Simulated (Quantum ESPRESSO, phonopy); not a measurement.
## NaF: gap against volume, fitted and tested on a withheld row

System: NaF, 1 Na and 1 F in the cell, space group Fm-3m. From the study “NaF (Fm-3m): a volume series of phonon spectra”.

Method: DFT LDA, scalar-relativistic, plane waves, GBRV ultrasoft pseudopotentials (Quantum ESPRESSO 7.5). Settings shared by all rows: cutoff 45 Ry. The q-mesh is coarse, and the expansion can converge slowly with it.

Computed values, one withheld:

```
volume (Å³/atom)  gap (eV)
          11.219     6.518
          11.393     6.427
          11.566     6.339
           11.74     6.254
          11.913     6.173
          12.144         ?
```

Fit the rows given and predict the gap at volume = 12.144 Å³/atom.

**Law.** While the same band edges bound the gap, it moves smoothly with the deformation; a parabola in u = ln(V/11.74) holds the slope and its change. In symbols, E_g = c0 + c1 u + c2 u², with gap in eV.

**Fit.** Least squares on 5 rows gives c0 = 6.2542, c1 = -5.62133 and c2 = 4.25504.

```
volume (Å³/atom)          u  computed     fit  computed − fit
          11.219  -0.045393     6.518  6.5181         -0.0001
          11.393  -0.030003     6.427  6.4267          0.0003
          11.566  -0.014932     6.339  6.3391         -0.0001
           11.74          0     6.254  6.2542         -0.0002
          11.913   0.014628     6.173  6.1729          0.0001
```

The slope at u = 0 is -5.62 eV per unit of ln V, the volume deformation potential of the gap.

**Prediction.** At volume = 12.144 Å³/atom, u = 0.033833, so the law predicts 6.0689 eV. The computed value is 6.068 eV, 0.0009 below the prediction (under 0.1 % of it). The row lies beyond the fitted rows, so this is an extrapolation. The miss is 4.6 times the rms residual of the fit, 0.0002.

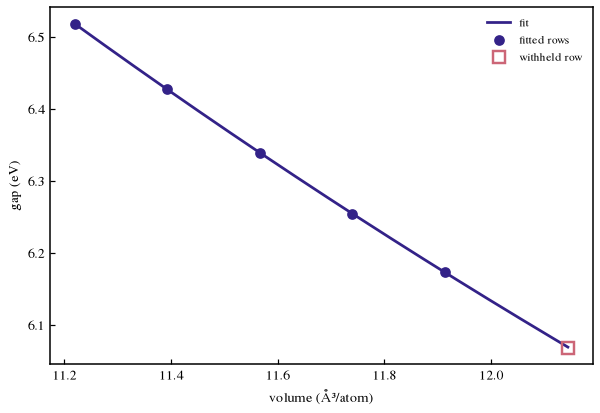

The rows, the fitted law and the withheld row.

Measured cost of this study's runs, whether or not they are used above (LDA, NaF, cutoff 45 Ry), on shared hosts:

| program | run | atoms | k-mesh | supercell | hardware | runs | wall time |
| --- | --- | --- | --- | --- | --- | --- | --- |
| Quantum ESPRESSO's pw.x | SCF | 2 | 6×6×6 | – | 8 MPI ranks of AMD EPYC 9R45 (Zen 5) | 1 | 1.4 s |
| Quantum ESPRESSO's pw.x | cell relaxation | 2 | 8×8×8 | – | 8 MPI ranks of AMD EPYC 9R45 (Zen 5) | 1 | 3.4 s |
| Quantum ESPRESSO's pw.x | SCF | 2 | 8×8×8 | – | 8 MPI ranks of AMD EPYC 9R45 (Zen 5) | 6 | 1.3 to 1.5 s each |
| Quantum ESPRESSO's ph.x | phonons by linear response | 2 | 8×8×8 | – | 8 MPI ranks of AMD EPYC 9R45 (Zen 5) | 6 | 5.5 to 7.8 s each |
| Quantum ESPRESSO's pw.x | SCF | 16 in the unit cell | 4×4×4 | 2×2×2 | 4 MPI ranks of AMD EPYC 9R45 (Zen 5) | 6 | 23 to 31 s each |
| Quantum ESPRESSO's pw.x | SCF | 16 in the unit cell | 3×3×3 | 2×2×2 | 4 MPI ranks of AMD EPYC 9R45 (Zen 5) | 1 | 13 s |

Each time is that of one step. Some steps read the files of earlier runs, which need not all be listed here.

[Logs are printed without paths, hosts, clocks, repeated set-up lines and the standing remarks that a program may print on its own settings, such as how far it seeks lower states.]

[Hosts, paths, dates, database ids (printed as entryN), source tags and the programs' standing remarks are cut or masked in the printed files.]

[A step with changed settings may run another functional than the one named; its input shows which.]
